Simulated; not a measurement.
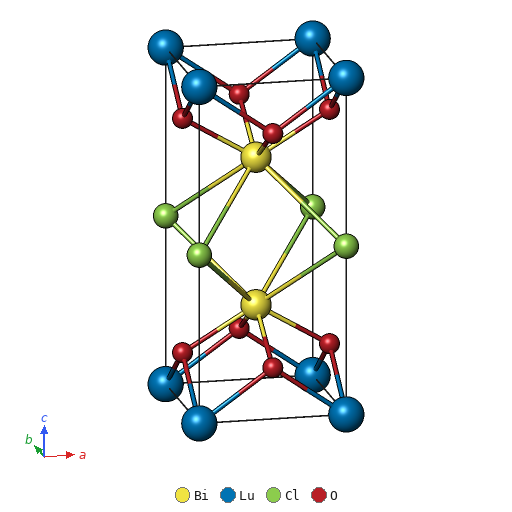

System: LuBi₂ClO₄, space group P4/mmm (No. 123). The picture shows the conventional cell.

Structure:
```cif
data_structure
_symmetry_space_group_name_H-M 'P 1'
_symmetry_Int_Tables_number 1
_cell_length_a 3.8232
_cell_length_b 3.8232
_cell_length_c 8.8560
_cell_angle_alpha 90.000
_cell_angle_beta 90.000
_cell_angle_gamma 90.000
_cell_volume 129.45
loop_
_atom_site_label
_atom_site_type_symbol
_atom_site_fract_x
_atom_site_fract_y
_atom_site_fract_z
_atom_site_occupancy
Bi1 Bi 0.50000 0.50000 0.28070 1
Bi2 Bi 0.50000 0.50000 0.71930 1
Lu1 Lu 0.00000 0.00000 0.00000 1
Cl1 Cl 0.00000 0.00000 0.50000 1
O1 O 0.00000 0.50000 0.15200 1
O2 O 0.50000 0.00000 0.15200 1
O3 O 0.00000 0.50000 0.84800 1
O4 O 0.50000 0.00000 0.84800 1
```

Calculation: all-electron LAPW DFT, no spin polarisation; energies at scaled volumes of the given cell, shape and fractions fixed, counted from the fit's minimum, third-order Birch-Murnaghan fit. Level: PBEsol.

- k mesh: 7×7×3
- occupations: Fermi–Dirac
- smearing width: 0.05 eV
- potentials: all electron LAPW, scalar relativistic
- program settings: basis error eV/atom 0.001

What does the calculation give for the energy and pressure against volume? The volume takes the values 15.21, 15.53, 15.86, 16.18, 16.50, 16.83, 17.15 Å³/atom.

A third-order Birch–Murnaghan fit gives V0 = 16.04 Å³/atom, B0 = 126 GPa and B′ = 4.4. The energy is 18.63 meV/atom at volume 15.21 Å³/atom and 26.91 meV/atom at 17.15 Å³/atom; the lowest computed point is at volume 16.18 Å³/atom (0.48 meV/atom). The pressure falls from 7.55 GPa at volume 15.21 Å³/atom to −7.30 GPa at 17.15 Å³/atom, and changes sign near 16.04 Å³/atom.

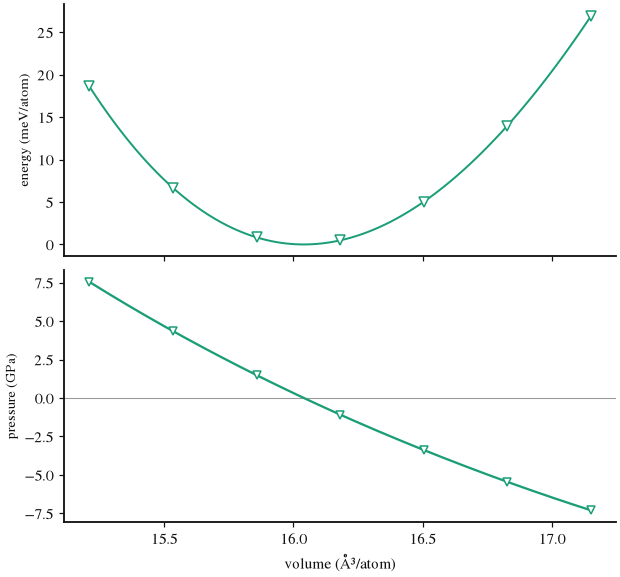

Note: spin-orbit coupling left out, heavy elements; shape and atomic fractions are frozen while scaling, which makes layered, chain and framework solids too stiff.

Time and hardware: the PBEsol equation of state behind this (8 atoms in its input) needed 2.7 min on 4 threads of Intel Xeon 6975P-C (Granite Rapids). The host was shared, so the time is rough. The program was a development build.
